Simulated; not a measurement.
# CH₆BClSi: reading failed and doubtful runs

3 inputs were typed for CH₆BClSi. Each is run as it stands; the log then has to tell whether the result can be used.

Program: an electronic-structure code, Gaussian basis. Level of theory: the settings change from run to run. These are calculated values, not measurements.

### Step 1. The molecule

The structure was relaxed beforehand with PBE0-D4 in a triple-zeta def2 set.

SMILES `CB[SiH2]Cl`, 10 atoms, charge 0, spin multiplicity 1.

Atoms are counted from 1 here; the program's logs count them from 0.

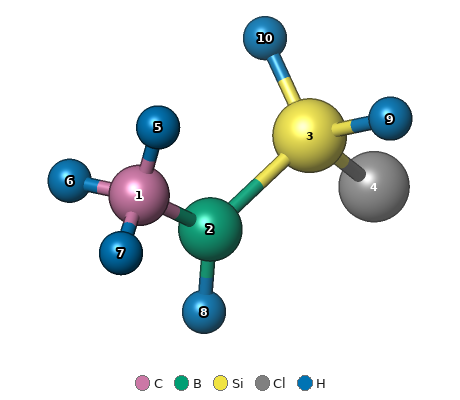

The geometry (carbon pink, boron teal, silicon yellow, chlorine grey, hydrogen blue); atoms are numbered from 1 in the order of the file.

### Step 2. Attempt 1

in.yaml reads:

```yaml
crystal:
  periodic: [false, false, false]
  atoms:
    - {symbol: C, position_ang: [-1.370844, 0.847260, -0.080607]}
    - {symbol: B, position_ang: [-0.660594, -0.473407, -0.356865]}
    - {symbol: Si, position_ang: [1.393445, -0.334726, 0.210109]}
    - {symbol: Cl, position_ang: [2.570229, -1.905976, -0.370716]}
    - {symbol: H, position_ang: [-1.150260, 1.512370, 0.595466]}
    - {symbol: H, position_ang: [-1.636781, 1.167221, -1.065787]}
    - {symbol: H, position_ang: [-2.483587, 0.567897, 0.199713]}
    - {symbol: H, position_ang: [-0.873514, -1.630586, -0.799702]}
    - {symbol: H, position_ang: [1.573451, -0.443854, 1.626681]}
    - {symbol: H, position_ang: [2.120118, 1.017351, -0.431050]}
basis:
  gaussian: {orbitals: aug-cc-pVTZ}
hamiltonian: {xc: {name: revPBE}, dispersion: d3bj}
scf: {lower_state_search: off}
relax: {f_tol: 0.0001, max_steps: 2}
output: {forces: true}
```

The run is started by

```sh
dft run in.yaml --threads 2 --pin off --events-out ev --progress --plain --max-ram 4352MiB
```

Log:

```text
Functional definition: revPBE
  name "revPBE"
  cite "Zhang & Yang, Phys. Rev. Lett. 80, 890 (1998) doi:10.1103/PhysRevLett.80.890"
  cite "Perdew, Burke & Ernzerhof, Phys. Rev. Lett. 77, 3865 (1996) doi:10.1103/PhysRevLett.77.3865"
  parameter kappa = 1.245
  parameter beta = 0.06672455060314922
  exchange = pbe_x(kappa = kappa, mu = beta*pi^2/3)
  correlation = pbe_c(beta = beta)
these checks for a lower state are left out or cut short: stability, starts, cluster_reference, orbital_swaps, neighbouring_geometries, increment
1494 factors; their error is unknown
mean field evaluation 1: about -22197.3733 eV, gradient 6.6e1 eV
mean field evaluation 2: about -22182.5499 eV, gradient 9.0e1 eV
mean field evaluation 4: about -22207.7582 eV, gradient 6.8e0 eV
mean field evaluation 8: about -22207.8915 eV, gradient 1.6e-1 eV
mean field evaluation 16: about -22207.8507 eV, gradient 4.0e-4 eV
mean field -22207.85065468 eV, -816.1234585378 hartree, gradient 7.0e-6 eV, S^2 0.000000; 0 other end points of the search recorded, 0 dependent functions left out
the calculation of the forces begins
reference -22207.85075180 eV, -816.1234621068 hartree; 24, 24 occupied and 306, 306 virtual orbitals, 1494 factors
relax step   1: F+E_penalty+E_count = -22208.34956376 eV  Δ(F+E_penalty+E_count) = +0.000e0 eV  max|allowed force component| = 5.316e0 eV/Å  Δτ_max = 0.0000 Å  (20 SCF iters, accepted)
these checks for a lower state are left out or cut short: stability, starts, cluster_reference, orbital_swaps, neighbouring_geometries, increment
1494 factors; their error is unknown
mean field evaluation 32: about -22208.9695 eV, gradient 3.2e-6 eV
mean field -22208.96953428 eV, -816.1645766045 hartree, gradient 3.2e-6 eV, S^2 0.000000; 0 other end points of the search recorded, 0 dependent functions left out
the calculation of the forces begins
reference -22208.96962887 eV, -816.1645800808 hartree; 24, 24 occupied and 306, 306 virtual orbitals, 1494 factors
relax step   2: F+E_penalty+E_count = -22209.45413892 eV  Δ(F+E_penalty+E_count) = -1.105e0 eV  max|allowed force component| = 1.627e0 eV/Å  Δτ_max = 0.1945 Å  (25 SCF iters, accepted)
Error: geometry relaxation did not converge after 2 steps: max|allowed force component| = 1.63e0 eV/Å (threshold 1.0e-4). Raise `relax.max_steps` over both its present limit and 2, loosen `relax.f_tol`, or start from a geometry closer to equilibrium. Where this run's directory can be resumed (`checkpoint.write`), a resume goes on for up to `relax.max_steps` more
```

It took 12 s on 2 threads of Arm Neoverse V1, shared host; peak memory 0.53 GiB.

What is wrong: It stopped unconverged. The relaxation is allowed too few steps for its threshold. The start was also shaken off the relaxed geometry, so there is far to go. Cure: raise relax.max_steps.

### Step 3. Attempt 2

in.yaml reads:

```yaml
crystal:
  periodic: [false, false, false]
  atoms:
    - {symbol: C, position_ang: [-1.448046, 0.698700, -0.027954]}
    - {symbol: B, position_ang: [-0.493139, -0.449287, -0.228980]}
    - {symbol: Si, position_ang: [1.500360, -0.318754, 0.167096]}
    - {symbol: Cl, position_ang: [2.612022, -1.952962, -0.464789]}
    - {symbol: H, position_ang: [-1.098198, 1.490182, 0.608973]}
    - {symbol: H, position_ang: [-1.509202, 1.126041, -1.043396]}
    - {symbol: H, position_ang: [-2.469881, 0.491160, 0.188806]}
    - {symbol: H, position_ang: [-0.872450, -1.517614, -0.703421]}
    - {symbol: H, position_ang: [1.697562, -0.369896, 1.756289]}
    - {symbol: H, position_ang: [2.065749, 0.897071, -0.293814]}
basis:
  gaussian: {orbitals: def2-SVPD}
magnetization: {spin_polarized: true, initial_magnetization: 1}
hamiltonian: {xc: {name: B3LYP}, dispersion: d3bj}
accuracy: high
```

The command is unchanged.

Log:

```text
Error: a molecule whose nuclei and cores have a total charge of 48 cannot have a net charge of 0 together with 1 unpaired electrons
```

Run time: 0.05 s. Hardware: 2 threads of Arm Neoverse V1, shared host.

What is wrong: Refused before any calculation. The number of unpaired electrons doesn't fit the electron count. Its coordinates are also moved off the relaxed structure. Cure: make charge and initial_magnetization agree: an even electron count takes an even number of unpaired electrons.

### Step 4. Attempt 3

in.yaml reads:

```yaml
crystal:
  periodic: [true, true, true]
  atoms:
    - {symbol: C, position_ang: [-1.408847, 0.711366, -0.039345]}
    - {symbol: B, position_ang: [-0.468218, -0.507022, -0.229398]}
    - {symbol: Si, position_ang: [1.486989, -0.378382, 0.236392]}
    - {symbol: Cl, position_ang: [2.612559, -1.954019, -0.487014]}
    - {symbol: H, position_ang: [-1.044720, 1.520045, 0.596968]}
    - {symbol: H, position_ang: [-1.497472, 1.128703, -1.058324]}
    - {symbol: H, position_ang: [-2.428702, 0.440116, 0.245537]}
    - {symbol: H, position_ang: [-0.910328, -1.520116, -0.691537]}
    - {symbol: H, position_ang: [1.643323, -0.365040, 1.718615]}
    - {symbol: H, position_ang: [2.098416, 0.873249, -0.289094]}
basis:
  gaussian: {orbitals: pcseg-2}
hamiltonian: {xc: {name: wPBEh}}
scf: {lower_state_search: light}
output: {forces: true}
```

Launched as before.

Log:

```text
Error: YAML parse error: error: line 2 column 3: crystal: missing field `lattice` (a structure is typed as `lattice` and `atoms`, a molecule's as `atoms` in Å alone, or read from a run's directory, `checkpoint`)
 --> <input>:2:3
  |
1 | crystal:
2 |   periodic: [true, true, true]
  |   ^ crystal: missing field `lattice` (a structure is typed as `lattice` and `atoms`, a molecule's as `atoms` in Å alone, or read from a run's directory, `checkpoint`)
3 |   atoms:
4 |     - {symbol: C, position_ang: [-1.408847, 0.711366, -0.039345]}
  |
```

Run time: 0.05 s. Hardware: 2 threads of Arm Neoverse V1, shared host.

What is wrong: Refused before any calculation. The molecule is marked periodic without a cell. Cure: set periodic to false, or give a lattice.

### Step 5. How the tries ended

| attempt | level | ended | cause | time |
| --- | --- | --- | --- | --- |
| 1 | revPBE/aug-cc-pVTZ | not converged | the relaxation is allowed too few steps for its threshold | 12 s |
| 2 | B3LYP/def2-SVPD | refused | the number of unpaired electrons doesn't fit the electron count | 0.05 s |
| 3 | wPBEh/pcseg-2 | refused | the molecule is marked periodic without a cell | 0.05 s |

1 not converged, 2 refused. A refusal costs next to no computing time.
